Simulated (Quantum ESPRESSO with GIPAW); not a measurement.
## 7Li and 17O NMR of Li2O, calculated

Wanted: NMR shieldings for each site of Li2O.

What was measured: 6Li isotropic shift 2.8 ppm, in “The Effect of Disorder on Endogenous MAS-DNP: Study of Silicate Glasses and Crystals” (Thomas et al., J. Phys. Chem. C (2023); PMC10009812), quoting earlier work. Shifts are on the scales named with the reference lines below.

Method: DFT, PBE, plane-wave PAW (pslibrary 1.0.0 recipes), scalar-relativistic, GIPAW; a patched development version of the program, in Quantum ESPRESSO with GIPAW 8.0dev (patched build).

This is a report of a sequence of runs, with most program output left out.

## 1. The starting structure

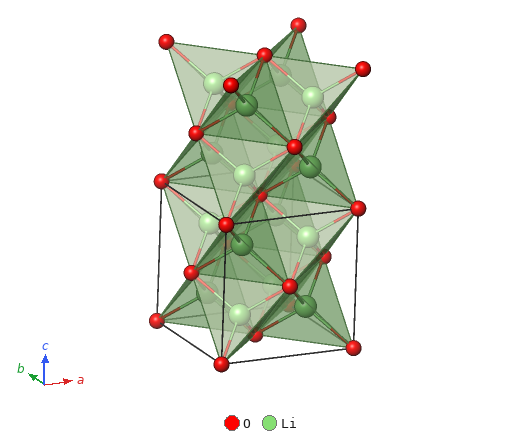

The starting structure, seen slightly off an axis (oxygen red, lithium green). 1×1×2 cells are drawn. This picture shows the conventional cell, with its axes. Some periodic images of atoms are drawn too.

The cell is an entry of the Crystallography Open Database.

A relaxation of the atoms beforehand (Quantum ESPRESSO with GIPAW) moved none by more than 0.003 Å.

## 2. Ground state

First the ground state. The response equations take the occupied wavefunctions as exact, so conv_thr is set much tighter than for an energy. No empty states are asked for: the response is solved without them. The mesh has a spacing of 0.40 Å⁻¹ at most. The PAW files were made with ld1.x from the pslibrary 1.0.0 recipes, with GIPAW reconstruction switched on.

File scf.in:

```
&control
  calculation = 'scf'
  prefix = 'x'
  outdir = './tmp/'
  pseudo_dir = './'
/
&system
  ibrav = 0
  nat = 3
  ntyp = 2
  ecutwfc = 55
  ecutrho = 330
  nbnd = 6
/
&electrons
  conv_thr = 1.0d-10
  mixing_beta = 0.7
  electron_maxstep = 100
/
ATOMIC_SPECIES
  O 15.999 O.pbe-n-kjpaw_psl.1.0.0-gipaw.UPF
  Li 6.940 Li.pbe-sl-kjpaw_psl.1.0.0-gipaw.UPF
CELL_PARAMETERS angstrom
  0.00000000 2.30500000 2.30500000
  2.30500000 0.00000000 2.30500000
  2.30500000 2.30500000 0.00000000
ATOMIC_POSITIONS crystal
  O 0.00000000 0.00000000 0.00000000
  Li 0.75000000 0.75000000 0.75000000
  Li 0.25000000 0.25000000 0.25000000
K_POINTS automatic
  6 6 6 0 0 0
```

The run is started by

```console
> mpirun -np 4 pw.x -nk 4 -in scf.in > scf.out
```

It took 6.6 s on 4 MPI ranks of Arm Neoverse V2, shared host; peak memory 0.24 GiB; 26 s of CPU time.

It converged in 53 cycles to an estimated accuracy of 1e-11 Ry, on 16 irreducible k-points.

## 3. GIPAW: job nmr

The job finds the current that a weak uniform field induces (applied as a long wave, q_gipaw) and the field that this current makes at each nucleus. On atoms with p or d valence electrons much of the paramagnetic part arises close to the nucleus, where the PAW partial waves rebuild the true states. pawproj makes the reconstruction use the PAW data sets' own projectors.

File nmr.in:

```
&inputgipaw
  job = 'nmr'
  prefix = 'x'
  tmp_dir = './tmp/'
  restart_mode = 'from_scratch'
  verbosity = 'low'
  q_gipaw = 0.01
  spline_ps = .true.
  conv_threshold = 1.0d-11
  use_nmr_macroscopic_shape = .false.
  pawproj(1) = .true.
  pawproj(2) = .true.
/
```

The run is started by

```console
> mpirun -np 4 gipaw.x -in nmr.in > nmr.out
```

Wall time 16 s (4 MPI ranks); peak memory 0.2 GiB.

The f-sum rule is met to 0.0010 of 9.4 (0.01 %). Converged shieldings require that this miss be small, but a small miss does not prove them.

From the symmetric part of each tensor, with principal values σ11 ≤ σ22 ≤ σ33: σ_iso is their mean, the span is σ33 − σ11 and the skew 3(σ_iso − σ22)/span. (gipaw.x prints an anisotropy in another convention.)

| site | atom no. | atoms in cell | σ_iso (ppm) | span (ppm) | skew |
| --- | --- | --- | --- | --- | --- |
| O | 1 | 1 | 204.4 | 0.0 | - |
| Li | 2 | 2 | 77.58 | 0.00 | - |

The macroscopic shape term is switched off. For a spherical sample the valence susceptibility of this run would add about 7 ppm to every site, a rough estimate, since the susceptibility converges slowly and lacks part of the PAW terms. Differences within the crystal don't depend on it, but shieldings of different compounds can't be compared to better than a few ppm without it.

O and Li sit on cubic site symmetry, where the tensor must be isotropic.

How the isotropic values are made up (ppm). The core part is that of the free atom's core; bare is the current of the smooth valence states; the last two are what the PAW spheres add to the diamagnetic and the paramagnetic current:

| site | core | bare | reconstruction, dia | reconstruction, para |
| --- | --- | --- | --- | --- |
| O | 271.1 | 56.3 | 17.5 | -140.5 |
| Li | 0.0 | 11.7 | 69.1 | -3.2 |

## 4. Sites, surroundings and shifts

A shielding is counted from the bare nucleus and a shift from a reference compound, with the opposite sign. Here the reference is a mean over several measured solids, with the slope held at one.

Reference lines, from the same functional and files: 7Li: δ = (88.36 − σ), zero at aqueous Li+, fitted to 4 measured values, from Li2S, LiBr, LiCl and LiF, with a scatter of 1.00 ppm r.m.s. (this compound left out), with σ taken with the shape term of a sphere (6.5 ppm here). Kinds of site that fitted badly were split off after the misses were seen, so the scatter is that of the points kept.

Covalently bonded atoms count as neighbours within 1.18 times the sum of their radii. Otherwise a cation's neighbours lie within 1.2 times its shortest bond (1.3 for large cations, each anion's radius taken off where they differ), and an anion's are the cations that count it.

| site | atom no. | atoms in cell | surroundings | bonds (Å) | δ_iso (ppm) |
| --- | --- | --- | --- | --- | --- |
| O | 1 | 1 | bound to Li8 | 1.996 | - |
| Li | 2 | 2 | LiO4 | 1.996 | 4.28 |

## 5. Cost against result

Each row names what was changed: another mesh tests the sampling of the zone; another cutoff tests the basis; another functional shows how far the paramagnetic term hangs on the exchange-correlation form.

Changes of σ_iso (ppm) against the run above (PBE, cutoffs 55 and 330 Ry, mesh 6×6×6, 90 s). Times are CPU times of pw.x and gipaw.x together, on 4 MPI ranks of Arm Neoverse V2, shared host; on a shared host they are rough. A run is marked as doubtful where the f-sum miss passes 0.015 electrons, or that much for each three atoms in larger cells (with Tl, Pb, Hg, Bi or Sn a third of that, or a mesh spacing over 0.26 Å⁻¹), or where the susceptibility is unphysically large.

| run | CPU time | f-sum miss | O | Li |
| --- | --- | --- | --- | --- |
| mesh 8×8×8 | 2.5 min | 3.0e-4 | +0.2 | +0.00 |
| cutoffs 40 and 330 Ry (coarse on purpose) | 54 s | 0.0033 | -1.2 | +0.04 |
| mesh 4×4×4 (marked) | 49 s | 0.023 | -4.4 | -0.04 |
| Wu-Cohen | 83 s | 0.0011 | -8.0 | -0.24 |

The largest move is -8.0 ppm, on O, from Wu-Cohen.

## 6. A run with a fault

One more run, with a slip of the kind that is easily made.

nmr.in, as its differences from that of step 3:

```diff
@@ -6,3 +6,3 @@
   verbosity = 'low'
-  q_gipaw = 0.01
+  q_gipaw = 0.2
   spline_ps = .true.
```

The job ended after 18 s (4 MPI ranks; peak memory 0.2 GiB).

The run ends without an error, but the fault (a field wave vector far too long) moves σ_iso of O by -2.8 ppm (both without the shape term); the f-sum rule is missed by 0.0052 electrons. Its numbers are not to be used. The field is then no longer uniform over the cell, and the limit q → 0 is not reached.

## 7. Calculated and measured

| quantity | site | measured | calculated | difference |
| --- | --- | --- | --- | --- |
| 6Li isotropic shift (ppm) | Li | 2.8 | 4.28 | +1.48 |

## 8. What came out

```json
{"7Li shift": "4.28 ppm", "17O shielding without shape term": "204.4 ppm"}
```

In words: 7Li has one site (LiO4), with isotropic shift 4.28 ppm. Verdict on the shifts: 7Li good, missed by 1.5 ppm at most, 1.5 times the scatter of its line. Going to mesh 8×8×8 changes no isotropic shielding by more than 0.23 ppm, so the main run is converged in that respect. A higher cutoff was not carried through on these files. The cheaper run with cutoffs 40 and 330 Ry takes about 60 % of the time and is off by 0.037 ppm on Li, and by 1.3 ppm at most. The largest change with the functional is 8.0 ppm in absolute shielding; part of that drops out once each functional has its own reference line. This build of gipaw.x prints that it is not audited and that its numbers are no references by themselves. It also reports spline_ps as false although the input sets it; why was not traced. pw.x warned of eigenvalues not converged in some cycles of 4 ground-state runs, which then met the threshold.

[Logs are printed without paths, hosts, clocks, repeated set-up lines and the standing remarks that a program may print on its own settings, such as how far it seeks lower states.]

[Hosts, paths, dates, database ids (printed as entryN), source tags and the programs' standing remarks are cut or masked in the printed files.]

[Where no reference line passes its bar on scatter, no shift is given, so a measured shift of this compound may stand uncompared.]
